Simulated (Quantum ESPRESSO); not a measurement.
# Carriers in BeSe

How do electrons and holes move in BeSe? Find the band edges, their curvature and the transport coefficients against doping.

Calculated with Quantum ESPRESSO 7.5; DFT PBE, scalar-relativistic, plane waves, PseudoDojo norm-conserving pseudopotentials, table sr-pbe-0.4.1-standard.

The database entry behind the starting cell differs from later determinations by our own check (about 1.3 % short), so it need not match the best structure at ambient conditions.

**1. The starting structure**

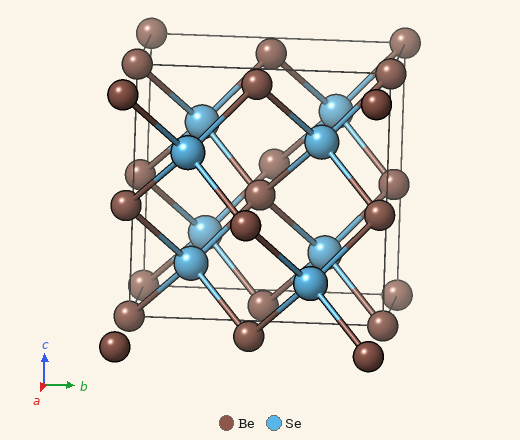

Start, viewed slightly off an axis; beryllium brown, selenium blue. 2×1×1 cells are drawn. This picture shows the conventional cell, with its axes. Bonds to atoms that aren't drawn are left out. Some periodic images of atoms are drawn too.

**2. A first look on a coarse mesh**

A coarse mesh with broad smearing shows cheaply whether there is a gap and how far the cell is from rest. The later settings follow from it.

File probe.in:

```
 &control
    calculation='scf',
    prefix='x',
    outdir='./tmp',
    pseudo_dir='./pseudo',
    tprnfor=.true.,
    tstress=.true.,
    verbosity='high',
 /
 &system
    ibrav=0,
    nat=2,
    ntyp=2,
    ecutwfc=88.0,
    occupations='smearing',
    smearing='gaussian',
    degauss=0.01,
 /
 &electrons
    conv_thr=1.0d-07,
    mixing_beta=0.7,
    electron_maxstep=100,
 /
ATOMIC_SPECIES
 Be      9.0122  Be.upf
 Se     78.9710  Se.upf
CELL_PARAMETERS angstrom
     0.000000000    2.535000000    2.535000000
     2.535000000    0.000000000    2.535000000
     2.535000000    2.535000000    0.000000000
ATOMIC_POSITIONS crystal
 Be     0.000000000   0.000000000   0.000000000
 Se     0.750000000   0.750000000   0.750000000
K_POINTS automatic
 6 6 6 0 0 0
```

Command:

```
OMP_NUM_THREADS=1 mpirun -n 4 pw.x -nk 4 -in probe.in > probe.out
```

The program printed:

```text
Program PWSCF v.7.5

     This program is part of the open-source Quantum ESPRESSO suite
     for quantum simulation of materials; please cite
         "P. Giannozzi et al., J. Phys.:Condens. Matter 21 395502 (2009);
         "P. Giannozzi et al., J. Phys.:Condens. Matter 29 465901 (2017);
         "P. Giannozzi et al., J. Chem. Phys. 152 154105 (2020);
     in publications or presentations arising from this work. More details at

     Message from routine setup:
     using ibrav=0 with symmetry is DISCOURAGED, use correct ibrav instead

     G-vector sticks info
     --------------------
     sticks:   dense  smooth     PW     G-vecs:    dense   smooth      PW
     Sum        1111    1111    313                24357    24357    3839

     Using Slab Decomposition

     bravais-lattice index     =            0
     lattice parameter (alat)  =       6.7747  a.u.
     unit-cell volume          =     219.8672 (a.u.)^3
     number of atoms/cell      =            2
     number of atomic types    =            2
     number of electrons       =        20.00
     number of Kohn-Sham states=           14
     kinetic-energy cutoff     =      88.0000  Ry
     charge density cutoff     =     352.0000  Ry
     scf convergence threshold =      1.0E-07
     mixing beta               =       0.7000
     number of iterations used =            8  plain     mixing
     Exchange-correlation= PBE
                           (   1   4   3   4   0   0   0)

     celldm(1)=   6.774727  celldm(2)=   0.000000  celldm(3)=   0.000000
     celldm(4)=   0.000000  celldm(5)=   0.000000  celldm(6)=   0.000000

     crystal axes: (cart. coord. in units of alat)
               a(1) = (   0.000000   0.707107   0.707107 )
               a(2) = (   0.707107   0.000000   0.707107 )
               a(3) = (   0.707107   0.707107   0.000000 )

     reciprocal axes: (cart. coord. in units 2 pi/alat)
               b(1) = ( -0.707107  0.707107  0.707107 )
               b(2) = (  0.707107 -0.707107  0.707107 )
               b(3) = (  0.707107  0.707107 -0.707107 )

     PseudoPot. # 1 for Be read from file:
     ./pseudo/Be.upf
     Pseudo is Norm-conserving, Zval =  4.0
     Using radial grid of 1358 points,  4 beta functions with:
                l(1) =   0
                l(2) =   0
                l(3) =   1
                l(4) =   1

     PseudoPot. # 2 for Se read from file:
     ./pseudo/Se.upf
     Pseudo is Norm-conserving + core correction, Zval = 16.0
     Using radial grid of 1214 points,  6 beta functions with:
                l(1) =   0
                l(2) =   0
                l(3) =   1
                l(4) =   1
                l(5) =   2
                l(6) =   2

     atomic species   valence    mass     pseudopotential
     Be                4.00     9.01220     Be( 1.00)
     Se               16.00    78.97100     Se( 1.00)

     24 Sym. Ops. (no inversion) found

                                    s                        frac. trans.

      isym =  1     identity

 cryst.   s( 1) = (     1          0          0      )
                  (     0          1          0      )
                  (     0          0          1      )

 cart.    s( 1) = (  1.0000000 -0.0000000  0.0000000 )
                  ( -0.0000000  1.0000000  0.0000000 )
                  ( -0.0000000  0.0000000  1.0000000 )

      isym =  2     180 deg rotation - cart. axis [0,0,1]

 cryst.   s( 2) = (     0          1         -1      )
                  (     1          0         -1      )
                  (     0          0         -1      )

 cart.    s( 2) = ( -1.0000000  0.0000000  0.0000000 )
                  (  0.0000000 -1.0000000  0.0000000 )
                  (  0.0000000 -0.0000000  1.0000000 )

      isym =  3     180 deg rotation - cart. axis [0,1,0]

 cryst.   s( 3) = (     0         -1          1      )
                  (     0         -1          0      )
                  (     1         -1          0      )

 cart.    s( 3) = ( -1.0000000 -0.0000000 -0.0000000 )
                  (  0.0000000  1.0000000 -0.0000000 )
                  (  0.0000000  0.0000000 -1.0000000 )

      isym =  4     180 deg rotation - cart. axis [1,0,0]

 cryst.   s( 4) = (    -1          0          0      )
                  (    -1          0          1      )
                  (    -1          1          0      )

 cart.    s( 4) = (  1.0000000  0.0000000 -0.0000000 )
                  ( -0.0000000 -1.0000000 -0.0000000 )
                  ( -0.0000000 -0.0000000 -1.0000000 )

      isym =  5     120 deg rotation - cart. axis [-1,-1,-1]

 cryst.   s( 5) = (     0          0          1      )
[...]
cart.    s( 5) = (  0.0000000  1.0000000 -0.0000000 )
[...]
isym =  6     120 deg rotation - cart. axis [-1,1,1]

 cryst.   s( 6) = (     1         -1          0      )
[...]
cart.    s( 6) = ( -0.0000000 -1.0000000 -0.0000000 )
[...]
isym =  7     120 deg rotation - cart. axis [1,1,-1]

 cryst.   s( 7) = (    -1          1          0      )
[...]
cart.    s( 7) = ( -0.0000000  1.0000000  0.0000000 )
[...]
isym =  8     120 deg rotation - cart. axis [1,-1,1]

 cryst.   s( 8) = (     0          0         -1      )
[...]
cart.    s( 8) = (  0.0000000 -1.0000000  0.0000000 )
[...]
isym =  9     120 deg rotation - cart. axis [1,1,1]

 cryst.   s( 9) = (     0          1          0      )
[...]
cart.    s( 9) = ( -0.0000000  0.0000000  1.0000000 )
[...]
isym = 10     120 deg rotation - cart. axis [-1,1,-1]

 cryst.   s(10) = (    -1          0          1      )
[...]
cart.    s(10) = (  0.0000000 -0.0000000  1.0000000 )
[...]
isym = 11     120 deg rotation - cart. axis [1,-1,-1]

 cryst.   s(11) = (     1          0         -1      )
[...]
cart.    s(11) = (  0.0000000  0.0000000 -1.0000000 )
[...]
isym = 12     120 deg rotation - cart. axis [-1,-1,1]

 cryst.   s(12) = (     0         -1          0      )
[...]
cart.    s(12) = ( -0.0000000 -0.0000000 -1.0000000 )
[...]
isym = 13     inv. 180 deg rotation - cart. axis [1,1,0]

 cryst.   s(13) = (     1          0         -1      )
[...]
cart.    s(13) = (  0.0000000 -1.0000000  0.0000000 )
[...]
isym = 14     inv. 180 deg rotation - cart. axis [1,-1,0]

[...]
k = 0.2357 0.0000-0.0000 (  3058 PWs)   bands (ev):

   -91.4334 -38.7086 -38.7080 -38.7080 -38.7010 -38.7006  -5.5730   6.3740
     7.1083   7.1083  12.4101  14.5439  14.8282  14.8282

     occupation numbers
     1.0000   1.0000   1.0000   1.0000   1.0000   1.0000   1.0000   1.0000
     1.0000   1.0000   0.0000   0.0000   0.0000   0.0000

          k = 0.3536 0.1179-0.1179 (  3060 PWs)   bands (ev):

   -91.4334 -38.7084 -38.7075 -38.7075 -38.7010 -38.7005  -5.0001   4.1890
     6.5225   6.5228  12.5840  14.7930  15.3514  15.7473

     occupation numbers
     1.0000   1.0000   1.0000   1.0000   1.0000   1.0000   1.0000   1.0000
     1.0000   1.0000   0.0000   0.0000   0.0000   0.0000

          k =-0.2357-0.4714 0.4714 (  3057 PWs)   bands (ev):

   -91.4334 -38.7079 -38.7074 -38.7073 -38.7008 -38.7005  -4.3974   2.5812
     5.7943   6.4575  12.8097  14.8556  15.4448  17.2980

     occupation numbers
     1.0000   1.0000   1.0000   1.0000   1.0000   1.0000   1.0000   1.0000
     1.0000   1.0000   0.0000   0.0000   0.0000   0.0000

          k =-0.1179-0.3536 0.3536 (  3069 PWs)   bands (ev):

   -91.4334 -38.7077 -38.7076 -38.7075 -38.7007 -38.7006  -4.5569   2.9571
     5.5186   6.9305  13.2762  14.8158  14.9361  17.7878

     occupation numbers
     1.0000   1.0000   1.0000   1.0000   1.0000   1.0000   1.0000   1.0000
     1.0000   1.0000   0.0000   0.0000   0.0000   0.0000

          k = 0.0000-0.2357 0.2357 (  3064 PWs)   bands (ev):

[...]
occupation numbers
[...]
k = 0.4714 0.0000-0.0000 (  3066 PWs)   bands (ev):

[...]
occupation numbers
[...]
k =-0.1179-0.5893 0.5893 (  3064 PWs)   bands (ev):

[...]
occupation numbers
[...]
k =-0.0000-0.4714 0.4714 (  3070 PWs)   bands (ev):

[...]
occupation numbers
[...]
k =-0.7071 0.0000 0.0000 (  3026 PWs)   bands (ev):

   -91.4334 -38.7088 -38.7065 -38.7065 -38.7014 -38.7000  -4.0027   2.8336
[...]
occupation numbers
     1.0000   1.0000   1.0000   1.0000   1.0000   1.0000   1.0000   1.0000
[...]
k =-0.2357-0.4714 0.7071 (  3071 PWs)   bands (ev):

   -91.4334 -38.7082 -38.7073 -38.7070 -38.7010 -38.7004  -4.4477   3.4883
[...]
occupation numbers
     1.0000   1.0000   1.0000   1.0000   1.0000   1.0000   1.0000   1.0000
     1.0000   1.0000   0.0000   0.0000   0.0000   0.0000

          k =-0.1179-0.3536 0.5893 (  3074 PWs)   bands (ev):

   -91.4334 -38.7077 -38.7076 -38.7067 -38.7009 -38.7004  -4.1120   3.0403
     4.4616   5.5845  13.8465  14.3607  17.1030  17.3987

     occupation numbers
     1.0000   1.0000   1.0000   1.0000   1.0000   1.0000   1.0000   1.0000
     1.0000   1.0000   0.0000   0.0000   0.0000   0.0000

          k =-0.7071 0.2357 0.0000 (  3076 PWs)   bands (ev):

   -91.4334 -38.7082 -38.7070 -38.7065 -38.7012 -38.7002  -3.9719   3.2476
     4.5193   4.7825  12.7483  14.1245  17.2865  18.0338

     occupation numbers
     1.0000   1.0000   1.0000   1.0000   1.0000   1.0000   1.0000   1.0000
     1.0000   1.0000   0.0000   0.0000   0.0000   0.0000

     the Fermi energy is     9.0838 ev

!    total energy              =    -270.49688471 Ry
     estimated scf accuracy    <       0.00000008 Ry
     smearing contrib. (-TS)   =      -0.00000000 Ry
     internal energy E=F+TS    =    -270.49688471 Ry

     The total energy is F=E-TS. E is the sum of the following terms:
     one-electron contribution =    -152.59397610 Ry
     hartree contribution      =      76.34799011 Ry
     xc contribution           =     -53.37387516 Ry
     ewald contribution        =    -140.87702356 Ry

     convergence has been achieved in   5 iterations

     Forces acting on atoms (cartesian axes, Ry/au):

     atom    1 type  1   force =     0.00000000    0.00000000    0.00000000
     atom    2 type  2   force =    -0.00000000   -0.00000000   -0.00000000
     The non-local contrib.  to forces
     atom    1 type  1   force =     0.00000000    0.00000000   -0.00000000
     atom    2 type  2   force =     0.00000000   -0.00000000   -0.00000000
     The ionic contribution  to forces
     atom    1 type  1   force =     0.00000000    0.00000000    0.00000000
     atom    2 type  2   force =    -0.00000000    0.00000000    0.00000000
     The local contribution  to forces
     atom    1 type  1   force =     0.00000000    0.00000000    0.00000000
     atom    2 type  2   force =    -0.00000000   -0.00000000   -0.00000000
     The core correction contribution to forces
     atom    1 type  1   force =     0.00000000    0.00000000    0.00000000
     atom    2 type  2   force =    -0.00000000   -0.00000000   -0.00000000
     The Hubbard contrib.    to forces
     atom    1 type  1   force =     0.00000000    0.00000000    0.00000000
     atom    2 type  2   force =     0.00000000    0.00000000    0.00000000
     The SCF correction term to forces
     atom    1 type  1   force =     0.00000000    0.00000000    0.00000000
     atom    2 type  2   force =    -0.00000000    0.00000000    0.00000000

     Total force =     0.000000     Total SCF correction =     0.000000

     Computing stress (Cartesian axis) and pressure

          total   stress  (Ry/bohr**3)                   (kbar)     P=       55.72
   0.00037877   0.00000000   0.00000000           55.72        0.00        0.00
   0.00000000   0.00037877  -0.00000000            0.00       55.72       -0.00
   0.00000000  -0.00000000   0.00037877            0.00       -0.00       55.72

     kinetic stress (kbar)  77696.41      0.00     -0.00
                                0.00  77696.41      0.00
                                0.00      0.00  77696.41

     local   stress (kbar)  -2071.71     -0.00      0.00
                               -0.00  -2071.71     -0.00
                                0.00     -0.00  -2071.71

     nonloc. stress (kbar) -52228.28     -0.00     -0.00
                               -0.00 -52228.28      0.00
                               -0.00      0.00 -52228.28

     hartree stress (kbar)  17027.21      0.00      0.00
                                0.00  17027.21      0.00
                                0.00      0.00  17027.21

     exc-cor stress (kbar)   8201.94      0.00     -0.00
                                0.00   8201.94     -0.00
                               -0.00     -0.00   8201.94

     corecor stress (kbar) -17151.30     -0.00      0.00
                               -0.00 -17151.30      0.00
                                0.00      0.00 -17151.30

     ewald   stress (kbar) -31418.55      0.00      0.00
                                0.00 -31418.55      0.00
                                0.00      0.00 -31418.55

     hubbard stress (kbar)      0.00      0.00      0.00
                                0.00      0.00      0.00
                                0.00      0.00      0.00

     DFT-D   stress (kbar)      0.00      0.00      0.00
[...]
XDM     stress (kbar)      0.00      0.00      0.00
[...]
dft-nl  stress (kbar)      0.00      0.00      0.00
                                0.00      0.00      0.00
                                0.00      0.00      0.00

     TS-vdW  stress (kbar)      0.00      0.00      0.00
                                0.00      0.00      0.00
                                0.00      0.00      0.00

     MDB     stress (kbar)      0.00      0.00      0.00
                                0.00      0.00      0.00
                                0.00      0.00      0.00

     3D-RISM stress (kbar)      0.00      0.00      0.00
                                0.00      0.00      0.00
                                0.00      0.00      0.00

     Writing all to output data dir ./tmp/x.save/ :
     XML data file, charge density, pseudopotentials, collected wavefunctions

   JOB DONE.
```

It took 3.3 s on 4 MPI ranks of Arm Neoverse V1, shared host; peak memory 0.08 GiB.

A gap read on the k-mesh alone can miss the band edges.

Numbers from this step:

| Item | Value |
| --- | --- |
| free energy | -3680.2976 eV |
| energy per atom | -1840.1488 eV |
| volume per atom | 16.29 Å³ |
| pressure | 5.572 GPa |
| gap on the ground-state mesh | 2.535 eV |

The cell starts compressed (5.6 GPa), and the mesh shows a gap of 2.53 eV.

[end of part 1 of 4]

[Launcher and loader lines and one remark on files are left out of these logs.]

[Logs are printed without paths, hosts, clocks, repeated set-up lines and the standing remarks that a program may print on its own settings, such as how far it seeks lower states.]

[Hosts, paths, dates, database ids (printed as entryN), source tags and the programs' standing remarks are cut or masked in the printed files.]
